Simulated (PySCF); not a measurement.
# C5H9NO2: NMR shifts and electronic excitations in gas and solvents

Aim: compute the NMR shifts and electronic excitations of C5H9NO2 (`O=[N+]([O-])C1CCCC1`), and see what a dielectric continuum does where one was used.

Programs: PySCF 2.14.0, with density-fitted response routines of our own. Each step states its level of theory. These are calculated values for one molecule, in the gas phase or a continuum, unless marked as measured. Atoms count from 0, in the outputs and in this text.

**Experimental background.**

Pretsch, Buehlmann, Badertscher, Structure Determination of Organic Compounds, 4th ed. (2009) reports, for a solution: 13C shift of C3 against TMS 87 ppm; 13C shift of C4, C7 against TMS 32.6 ppm; 13C shift of C5, C6 against TMS 24.8 ppm.

How close the calculation comes is told below.

## (1) The molecule as given

17 atoms, charge 0, multiplicity 1; geometry from: GFN2-xTB. The atoms were then displaced at random by about 0.01 Å, so the start is not that level's minimum.

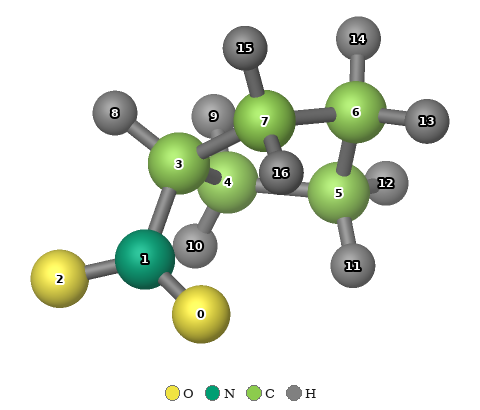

The starting geometry (oxygen yellow, nitrogen teal, carbon green, hydrogen grey), atoms numbered; sticks join atoms by distance.

## (2) Optimising the geometry at PBE0-D3(BJ)/def2-SVP

What the job is given:

```
{"job": {"xc": "PBE0", "basis": "def2-SVP", "d3": "d3bj", "grid": 1, "shake": 0.01, "kind": "geom"}, "charge": 0, "multiplicity": 1}
O      1.565420     1.131940    -1.409060
N      1.896210     0.513600    -0.456960
O      3.014890     0.152540    -0.252260
C      0.913820     0.086410     0.524710
C      0.257120    -1.225760    -0.022670
C     -1.009540    -0.748240    -0.726630
C     -1.526270     0.322100     0.216750
C     -0.258260     1.092920     0.629300
H      1.418740    -0.074860     1.481740
H     -0.000450    -1.867220     0.837950
H      0.936730    -1.766180    -0.652400
H     -0.745140    -0.310310    -1.681420
H     -1.741640    -1.553420    -0.895050
H     -2.283920     0.976670    -0.251490
H     -2.006420    -0.151640     1.086720
H     -0.355160     1.514480     1.645610
H     -0.092630     1.918810    -0.064660
```

Command:

```sh
OMP_NUM_THREADS=1 python probes_run.py task.json out
```

One launch serves the whole session: the jobs run in the order shown.

Standard output:

```text
step   0  E = -400.33035973  max force = 0.041891
step   1  E = -400.33587319  max force = 0.008100
step   2  E = -400.33595387  max force = 0.007179
step   3  E = -400.33616975  max force = 0.004682
step   4  E = -400.33619288  max force = 0.004484
step   5  E = -400.33625574  max force = 0.000812
step   6  E = -400.33626203  max force = 0.000301
optimisation converged
```

It took 70 s on 1 thread of AMD EPYC 7B13, shared host; peak memory 0.73 GiB.

The steps of the relaxation:

```csv
step,energy from step 0 (eV),largest force component (eV/Å)
0,0.0000,2.1541
1,-0.1500,0.4165
2,-0.1522,0.3692
3,-0.1581,0.2408
4,-0.1587,0.2306
5,-0.1604,0.0418
6,-0.1606,0.0155
```

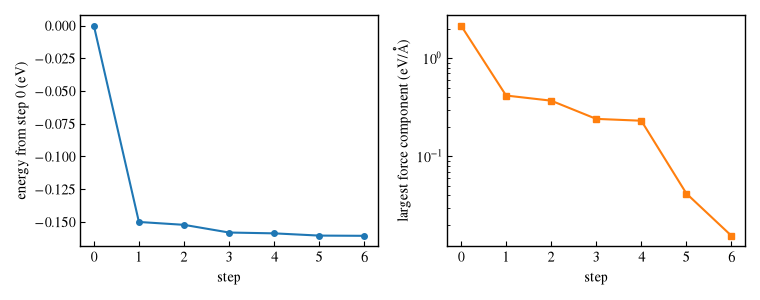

Energy and largest force along the relaxation.

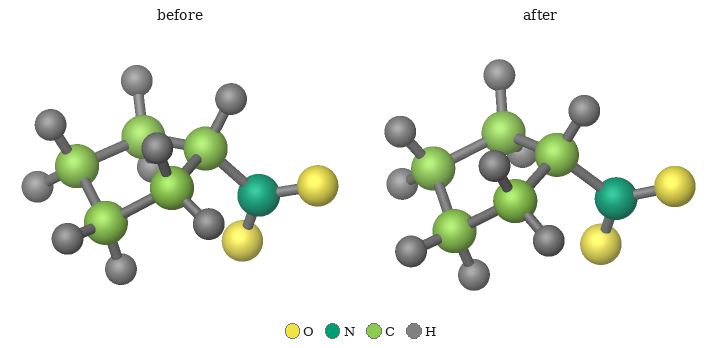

Before and after, at one scale.

Close pairs (by a distance rule), those that changed most:

```csv
bond,before (Å),after (Å),change (Å)
N1–C3,1.453,1.507,+0.054
C3–C4,1.566,1.537,-0.029
O0–N1,1.182,1.211,+0.028
C4–H10,1.073,1.100,+0.027
C5–H11,1.083,1.101,+0.018
N1–O2,1.193,1.208,+0.015
C3–C7,1.548,1.538,-0.011
C5–C6,1.517,1.527,+0.009
```

The end geometry stands in the next job.

```csv
at the end point,value
point group (found at 0.08 Å tolerance),C1
"rotational constants (GHz, main isotopes)","4.057, 1.553, 1.501"
dipole moment (D),3.71
```

## (3) Shielding tensors: PBE0/pcSseg-1 in chloroform

What the job is given:

```
{"job": {"kind": "nmr", "xc": "PBE0", "basis": "pcSseg-1", "solvent": "chloroform", "pop": true}, "charge": 0, "multiplicity": 1}
O      1.679022     0.979383    -1.359591
N      1.988532     0.312548    -0.397394
O      3.106401    -0.066278    -0.139927
C      0.889372    -0.133007     0.531978
C      0.080135    -1.234439    -0.171436
C     -1.082558    -0.494285    -0.823803
C     -1.454557     0.541977     0.233672
C     -0.106565     1.004741     0.810911
H      1.429510    -0.496315     1.412788
H     -0.294877    -1.918312     0.607322
H      0.694290    -1.834435    -0.859016
H     -0.736009     0.005786    -1.741137
H     -1.914276    -1.161753    -1.093796
H     -2.046953     1.377095    -0.167155
H     -2.060637     0.066137     1.022491
H     -0.158707     1.223437     1.886746
H      0.240532     1.916465     0.305589
```

Level: GIAO PBE0/pcSseg-1 NMR shielding, non-relativistic, IEF-PCM chloroform.

Standard output:

```text
coarse grid: 14248 points
cycle   1  E = -400.2762299116  dE =  1.452e+00  |g| = 1.134e+00  |ddm| = 3.701e+00
cycle   2  E = -399.8289032362  dE =  4.473e-01  |g| = 2.034e+00  |ddm| = 1.638e+00
cycle   3  E = -400.5071414869  dE = -6.782e-01  |g| = 9.832e-02  |ddm| = 1.061e+00
cycle   4  E = -400.5082342285  dE = -1.093e-03  |g| = 7.177e-02  |ddm| = 1.297e-01
cycle   5  E = -400.5093779411  dE = -1.144e-03  |g| = 1.591e-02  |ddm| = 6.200e-02
cycle   6  E = -400.5094079597  dE = -3.002e-05  |g| = 9.911e-03  |ddm| = 1.551e-02
cycle   7  E = -400.5094255052  dE = -1.755e-05  |g| = 1.909e-03  |ddm| = 7.189e-03
cycle   8  E = -400.5094261889  dE = -6.838e-07  |g| = 3.228e-04  |ddm| = 1.656e-03
final grid: 137800 points
cycle   9  E = -400.5780414618  dE = -2.332e-05  |g| = 1.362e-02  |ddm| = 2.964e-02
cycle  10  E = -400.5779831758  dE =  5.829e-05  |g| = 2.265e-02  |ddm| = 2.311e-02
cycle  11  E = -400.5780767071  dE = -9.353e-05  |g| = 1.802e-03  |ddm| = 1.399e-02
cycle  12  E = -400.5780773755  dE = -6.685e-07  |g| = 3.587e-04  |ddm| = 1.362e-03
cycle  13  E = -400.5780773880  dE = -1.245e-08  |g| = 2.585e-04  |ddm| = 3.692e-04
cycle  14  E = -400.5780773998  dE = -1.184e-08  |g| = 5.412e-05  |ddm| = 1.880e-04
cycle  15  E = -400.5780774004  dE = -5.482e-10  |g| = 1.179e-05  |ddm| = 5.012e-05
converged SCF energy = -400.5780774004

GIAO shielding tensors (ppm)
atom      isotropic    diamagn.    paramagn.     s11        s22        s33       span
  0 O     -291.385     399.441    -690.826   -655.350   -411.668    192.862    848.212
  1 N     -175.006     313.393    -488.399   -306.362   -272.944     54.289    360.651
  2 O     -331.820     397.562    -729.382   -719.464   -412.534    136.537    856.001
  3 C       94.319     250.891    -156.572     65.599     75.949    141.410     75.811
  4 C      144.800     245.935    -101.135    119.716    152.806    161.878     42.162
  5 C      156.649     246.902     -90.254    133.240    166.591    170.116     36.876
  6 C      155.873     247.293     -91.421    129.157    164.632    173.829     44.672
  7 C      151.235     246.376     -95.142    126.412    154.237    173.055     46.643
  8 H       26.526      31.572      -5.047     23.627     25.338     30.612      6.984
  9 H       29.385      29.912      -0.528     24.439     27.515     36.199     11.760
 10 H       29.165      29.401      -0.237     24.953     27.191     35.350     10.397
 11 H       29.352      29.789      -0.437     25.847     26.503     35.706      9.859
 12 H       29.580      28.813       0.767     25.025     26.600     37.116     12.091
 13 H       29.264      28.667       0.597     24.868     26.528     36.395     11.527
 14 H       29.795      29.567       0.229     24.985     27.538     36.863     11.878
 15 H       29.075      29.059       0.016     23.949     27.262     36.013     12.064
 16 H       29.064      29.530      -0.466     25.555     26.791     34.845      9.289
```

Run time: 24 s. Hardware: 1 thread of AMD EPYC 7B13, shared host; peak memory 1.2 GiB.

Shifts follow as δ = σ(reference) − σ, with reference shieldings (ppm) from runs at the same level and on the same kind of geometry: 1H TMS 31.25, 13C TMS 185.2, 15N NH3 267.8, 17O H2O 341.0. The references are single molecules in the same continuum, so shifts against H2O, NH3, PH3, H3PO4 or CFCl3 are not on the usual liquid scales and can be off by tens of ppm. Atoms listed in one row are averaged.

```csv
atoms,environment,σ (ppm),δ (ppm),measured
C3,sp3 CH bonded to N,94.3,90.8,87.0
"C4, C7",sp3 CH2 in a ring,148.0,37.1,32.6
"C5, C6",sp3 CH2 in a ring,156.3,28.9,24.8
H8,hydrogen on an sp3 CH bonded to N,26.53,4.72,–
"H10, H16",hydrogen on an sp3 CH2 in a ring,29.11,2.13,–
"H9, H15",hydrogen on an sp3 CH2 in a ring,29.23,2.02,–
"H11, H13",hydrogen on an sp3 CH2 in a ring,29.31,1.94,–
"H12, H14",hydrogen on an sp3 CH2 in a ring,29.69,1.56,–
O2,oxygen bonded to N,-331.8,672.8,–
O0,oxygen bonded to N,-291.4,632.4,–
N1,nitro nitrogen,-175.0,442.8,–
```

Sources of the measured values: solution, not stated per compound (mostly CDCl3 or CCl4); Pretsch, Buehlmann, Badertscher, Structure Determination of Organic Compounds, 4th ed. (2009), against TMS.

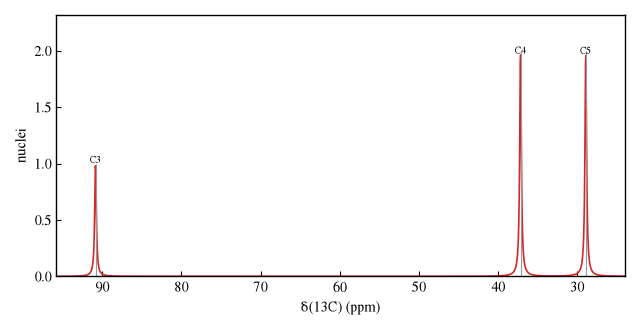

13C lines at the computed shifts, without couplings. Lines are broadened to a width of 0.25 ppm (Lorentzian).

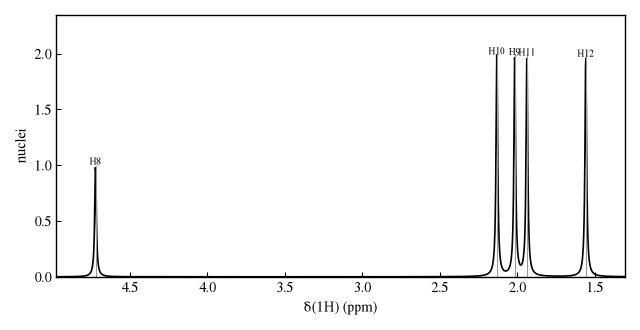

1H lines at the computed shifts, without couplings. Lines are broadened to a width of 0.01 ppm (Lorentzian).

The run also stored atomic charges by several schemes (e):

```csv
atoms,Mulliken,IAO,Hirshfeld,ESP fit
O0,-0.34,-0.41,-0.19,-0.41
N1,0.32,0.57,0.25,0.62
O2,-0.33,-0.40,-0.21,-0.45
C3,-0.15,-0.06,0.02,0.15
"C4, C7",-0.15,-0.27,-0.07,-0.14
"C5, C6",-0.23,-0.26,-0.07,-0.05
```

Hirshfeld charges:

O0 -0.19; N1 0.25; O2 -0.21; C3 0.02; C4 -0.06; C5 -0.07; C6 -0.06; C7 -0.07; H8 0.05; H9 0.05; H10 0.05; H11 0.03; H12 0.05; H13 0.05; H14 0.04; H15 0.05; H16 0.04

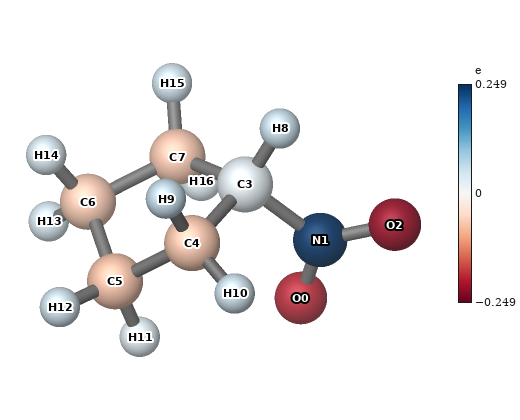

Hirshfeld charges, as colours on the atoms.

Mayer bond orders: O0–N1 1.59, N1–O2 1.59, N1–C3 0.75, C3–C4 1.00, C4–C5 1.00, C5–C6 1.03, C6–C7 1.03, C7–C3 0.97.

Ring of atoms C3, C4, C5, C6, C7: NICS(0) -5.1, NICS(1) -3.8, NICS(1)zz -5.7 ppm (means of both faces).

## (4) Nuclear shieldings: PBE0/pcSseg-1 in water

Same as in step 3 but for these lines:

```diff
@@ -1,2 +1,2 @@
-{"job": {"kind": "nmr", "xc": "PBE0", "basis": "pcSseg-1", "solvent": "chloroform", "pop": true}, "charge": 0, "multiplicity": 1}
+{"job": {"kind": "nmr", "xc": "PBE0", "basis": "pcSseg-1", "solvent": "water", "pop": false}, "charge": 0, "multiplicity": 1}
 O      1.679022     0.979383    -1.359591
```

Method: GIAO PBE0/pcSseg-1 NMR shielding, non-relativistic, IEF-PCM water.

Standard output:

```text
coarse grid: 14248 points
cycle   1  E = -400.2816484288  dE =  1.447e+00  |g| = 1.128e+00  |ddm| = 3.701e+00
cycle   2  E = -399.8488208957  dE =  4.328e-01  |g| = 2.009e+00  |ddm| = 1.589e+00
cycle   3  E = -400.5098734025  dE = -6.611e-01  |g| = 9.504e-02  |ddm| = 1.024e+00
cycle   4  E = -400.5109463026  dE = -1.073e-03  |g| = 6.759e-02  |ddm| = 1.246e-01
cycle   5  E = -400.5119974750  dE = -1.051e-03  |g| = 1.052e-02  |ddm| = 5.848e-02
cycle   6  E = -400.5120188440  dE = -2.137e-05  |g| = 2.831e-03  |ddm| = 9.705e-03
cycle   7  E = -400.5120201990  dE = -1.355e-06  |g| = 9.835e-04  |ddm| = 2.606e-03
final grid: 137800 points
cycle   8  E = -400.5806310252  dE = -2.185e-05  |g| = 1.405e-02  |ddm| = 2.979e-02
cycle   9  E = -400.5805664649  dE =  6.456e-05  |g| = 2.366e-02  |ddm| = 2.382e-02
cycle  10  E = -400.5806679193  dE = -1.015e-04  |g| = 2.558e-03  |ddm| = 1.469e-02
cycle  11  E = -400.5806691548  dE = -1.235e-06  |g| = 6.682e-04  |ddm| = 1.943e-03
cycle  12  E = -400.5806692224  dE = -6.765e-08  |g| = 2.723e-04  |ddm| = 5.472e-04
cycle  13  E = -400.5806692363  dE = -1.383e-08  |g| = 3.861e-05  |ddm| = 1.864e-04
cycle  14  E = -400.5806692366  dE = -2.914e-10  |g| = 1.129e-05  |ddm| = 4.317e-05
converged SCF energy = -400.5806692366

GIAO shielding tensors (ppm)
atom      isotropic    diamagn.    paramagn.     s11        s22        s33       span
  0 O     -286.297     399.819    -686.116   -647.447   -405.860    194.416    841.864
  1 N     -178.031     313.519    -491.550   -317.637   -271.612     55.157    372.794
  2 O     -324.290     397.895    -722.185   -706.992   -405.243    139.366    846.358
  3 C       93.471     250.972    -157.501     63.859     75.133    141.423     77.564
  4 C      144.707     245.975    -101.268    119.391    152.555    162.177     42.786
  5 C      156.579     247.040     -90.461    133.194    166.485    170.057     36.863
  6 C      156.045     247.383     -91.338    129.218    164.940    173.976     44.758
  7 C      150.934     246.397     -95.463    125.942    153.797    173.063     47.121
  8 H       26.426      31.476      -5.051     23.537     25.267     30.473      6.936
  9 H       29.278      29.799      -0.521     24.316     27.383     36.135     11.819
 10 H       29.154      29.387      -0.233     24.922     27.203     35.338     10.416
 11 H       29.436      29.935      -0.498     25.940     26.622     35.747      9.807
 12 H       29.536      28.789       0.747     24.992     26.537     37.078     12.086
 13 H       29.282      28.700       0.582     24.885     26.543     36.418     11.534
 14 H       29.732      29.512       0.220     24.926     27.442     36.828     11.902
 15 H       28.982      28.950       0.031     23.839     27.157     35.949     12.109
 16 H       29.100      29.594      -0.493     25.577     26.879     34.844      9.267
```

It took 21 s on 1 thread of AMD EPYC 7B13, shared host; peak memory 1.3 GiB.

This run: δ C3 92.0, C4 37.7, C5 29.2, O2 667.5, H8 4.81, H10 2.11 ppm (means over like atoms).

## (5) Shielding tensors: WP04/pcSseg-1 in chloroform

Same as in step 4 but for these lines:

```diff
@@ -1,2 +1,2 @@
-{"job": {"kind": "nmr", "xc": "PBE0", "basis": "pcSseg-1", "solvent": "water", "pop": false}, "charge": 0, "multiplicity": 1}
+{"job": {"kind": "nmr", "xc": "WP04", "basis": "pcSseg-1", "solvent": "chloroform", "pop": false}, "charge": 0, "multiplicity": 1}
 O      1.679022     0.979383    -1.359591
```

With the program's defaults for keys left out, this is: GIAO WP04/pcSseg-1 NMR shielding, non-relativistic, IEF-PCM chloroform.

Standard output:

```text
coarse grid: 14248 points
cycle   1  E = -409.5879049894  dE =  1.321e+00  |g| = 1.432e+00  |ddm| = 3.806e+00
cycle   2  E = -408.7500530248  dE =  8.379e-01  |g| = 2.651e+00  |ddm| = 2.210e+00
cycle   3  E = -409.9373471444  dE = -1.187e+00  |g| = 2.385e-01  |ddm| = 1.523e+00
cycle   4  E = -409.9443889634  dE = -7.042e-03  |g| = 1.690e-01  |ddm| = 2.764e-01
cycle   5  E = -409.9482220730  dE = -3.833e-03  |g| = 1.044e-01  |ddm| = 1.491e-01
cycle   6  E = -409.9501985042  dE = -1.976e-03  |g| = 1.989e-02  |ddm| = 7.181e-02
cycle   7  E = -409.9502785561  dE = -8.005e-05  |g| = 3.987e-03  |ddm| = 1.633e-02
cycle   8  E = -409.9502817012  dE = -3.145e-06  |g| = 6.558e-04  |ddm| = 3.313e-03
final grid: 137800 points
cycle   9  E = -410.0517803561  dE = -5.603e-05  |g| = 1.200e-02  |ddm| = 3.392e-02
cycle  10  E = -410.0517143528  dE =  6.600e-05  |g| = 2.231e-02  |ddm| = 2.148e-02
cycle  11  E = -410.0518084849  dE = -9.413e-05  |g| = 2.517e-03  |ddm| = 1.367e-02
cycle  12  E = -410.0518097287  dE = -1.244e-06  |g| = 5.023e-04  |ddm| = 1.715e-03
cycle  13  E = -410.0518097278  dE =  9.230e-10  |g| = 5.199e-04  |ddm| = 5.866e-04
cycle  14  E = -410.0518097782  dE = -5.039e-08  |g| = 7.126e-05  |ddm| = 3.483e-04
cycle  15  E = -410.0518097791  dE = -9.119e-10  |g| = 2.199e-05  |ddm| = 6.339e-05
converged SCF energy = -410.0518097791

GIAO shielding tensors (ppm)
atom      isotropic    diamagn.    paramagn.     s11        s22        s33       span
  0 O     -324.374     402.288    -726.662   -703.409   -443.841    174.129    877.538
  1 N     -192.536     316.545    -509.081   -324.231   -288.263     34.888    359.119
  2 O     -356.973     399.508    -756.482   -755.732   -440.406    125.218    880.949
  3 C       77.158     253.176    -176.017     45.352     60.578    125.546     80.194
  4 C      130.419     248.790    -118.371    104.627    137.224    149.406     44.779
  5 C      142.132     249.280    -107.148    118.317    151.992    156.089     37.772
  6 C      141.401     249.669    -108.268    114.981    150.521    158.700     43.720
  7 C      136.087     249.323    -113.236    110.547    138.843    158.871     48.325
  8 H       26.847      31.982      -5.135     24.277     25.892     30.373      6.097
  9 H       29.675      30.802      -1.127     25.262     28.021     35.742     10.479
 10 H       29.496      30.136      -0.641     25.665     27.748     35.074      9.409
 11 H       29.644      31.257      -1.614     26.581     27.046     35.304      8.723
 12 H       29.928      29.020       0.908     25.893     27.180     36.711     10.818
 13 H       29.647      29.115       0.532     25.759     27.117     36.066     10.307
 14 H       30.100      30.280      -0.180     25.899     28.011     36.390     10.491
 15 H       29.422      29.601      -0.179     24.830     27.802     35.634     10.804
 16 H       29.330      30.689      -1.358     26.264     27.308     34.419      8.155
```

Wall time 21 s (1 thread of AMD EPYC 7B13, shared host); peak memory 1.2 GiB.

In short: δ C3 96.0, C4 39.9, C5 31.3, O2 681.9, H8 4.70, H10 2.13 ppm (means over like atoms).

## (6) Shielding tensors: wB97X-D/pcSseg-1 in chloroform

Same as in step 5 but for these lines:

```diff
@@ -1,2 +1,2 @@
-{"job": {"kind": "nmr", "xc": "WP04", "basis": "pcSseg-1", "solvent": "chloroform", "pop": false}, "charge": 0, "multiplicity": 1}
+{"job": {"kind": "nmr", "xc": "wB97X-D", "basis": "pcSseg-1", "solvent": "chloroform", "pop": false}, "charge": 0, "multiplicity": 1}
 O      1.679022     0.979383    -1.359591
```

Level: GIAO wB97X-D/pcSseg-1 NMR shielding, non-relativistic, IEF-PCM chloroform.

Standard output:

```text
coarse grid: 14248 points
cycle   1  E = -400.5654144428  dE =  1.747e+00  |g| = 1.193e+00  |ddm| = 3.679e+00
cycle   2  E = -400.3494809881  dE =  2.159e-01  |g| = 1.740e+00  |ddm| = 1.449e+00
cycle   3  E = -400.8237866741  dE = -4.743e-01  |g| = 6.033e-02  |ddm| = 8.244e-01
cycle   4  E = -400.8244764925  dE = -6.898e-04  |g| = 2.772e-02  |ddm| = 6.959e-02
cycle   5  E = -400.8246446939  dE = -1.682e-04  |g| = 8.541e-03  |ddm| = 2.687e-02
cycle   6  E = -400.8246632603  dE = -1.857e-05  |g| = 3.937e-03  |ddm| = 9.713e-03
cycle   7  E = -400.8246661124  dE = -2.852e-06  |g| = 2.017e-03  |ddm| = 3.887e-03
final grid: 137800 points
cycle   8  E = -400.8945472953  dE = -2.580e-04  |g| = 6.679e-03  |ddm| = 5.098e-02
cycle   9  E = -400.8945460493  dE =  1.246e-06  |g| = 8.331e-03  |ddm| = 1.241e-02
cycle  10  E = -400.8945578396  dE = -1.179e-05  |g| = 1.273e-03  |ddm| = 4.827e-03
cycle  11  E = -400.8945580486  dE = -2.090e-07  |g| = 8.065e-04  |ddm| = 1.423e-03
cycle  12  E = -400.8945581762  dE = -1.275e-07  |g| = 2.448e-04  |ddm| = 7.265e-04
cycle  13  E = -400.8945581867  dE = -1.050e-08  |g| = 4.961e-05  |ddm| = 1.851e-04
cycle  14  E = -400.8945581878  dE = -1.142e-09  |g| = 1.687e-05  |ddm| = 8.932e-05
cycle  15  E = -400.8945581880  dE = -2.161e-10  |g| = 6.688e-06  |ddm| = 3.676e-05
converged SCF energy = -400.8945581880

GIAO shielding tensors (ppm)
atom      isotropic    diamagn.    paramagn.     s11        s22        s33       span
  0 O     -294.565     400.194    -694.759   -658.897   -417.720    192.922    851.819
  1 N     -182.473     313.924    -496.397   -318.687   -283.823     55.090    373.777
  2 O     -333.723     398.279    -732.002   -721.376   -418.662    138.870    860.245
  3 C       93.799     251.381    -157.582     64.363     74.981    142.054     77.692
  4 C      145.549     246.197    -100.648    120.890    153.502    162.256     41.366
  5 C      157.145     247.091     -89.947    134.022    166.996    170.416     36.394
  6 C      156.341     247.403     -91.062    129.935    165.036    174.051     44.116
  7 C      151.650     246.680     -95.030    127.025    154.581    173.345     46.320
  8 H       26.671      31.663      -4.992     23.798     25.491     30.724      6.926
  9 H       29.543      30.152      -0.609     24.646     27.663     36.320     11.674
 10 H       29.341      29.605      -0.264     25.128     27.348     35.546     10.418
 11 H       29.490      30.114      -0.625     26.017     26.637     35.816      9.799
 12 H       29.722      28.926       0.796     25.179     26.731     37.255     12.077
 13 H       29.407      28.793       0.614     25.026     26.653     36.541     11.515
 14 H       29.932      29.754       0.178     25.171     27.654     36.971     11.800
 15 H       29.222      29.207       0.015     24.117     27.402     36.147     12.029
 16 H       29.202      29.819      -0.617     25.734     26.923     34.950      9.217
```

Run time: 29 s. Hardware: 1 thread of AMD EPYC 7B13, shared host; peak memory 1.2 GiB.

Key values: δ C3 91.5, C4 36.7, C5 28.5, O2 673.3, H8 4.69, H10 2.09 ppm (means over like atoms).

[end of part 1 of 2]
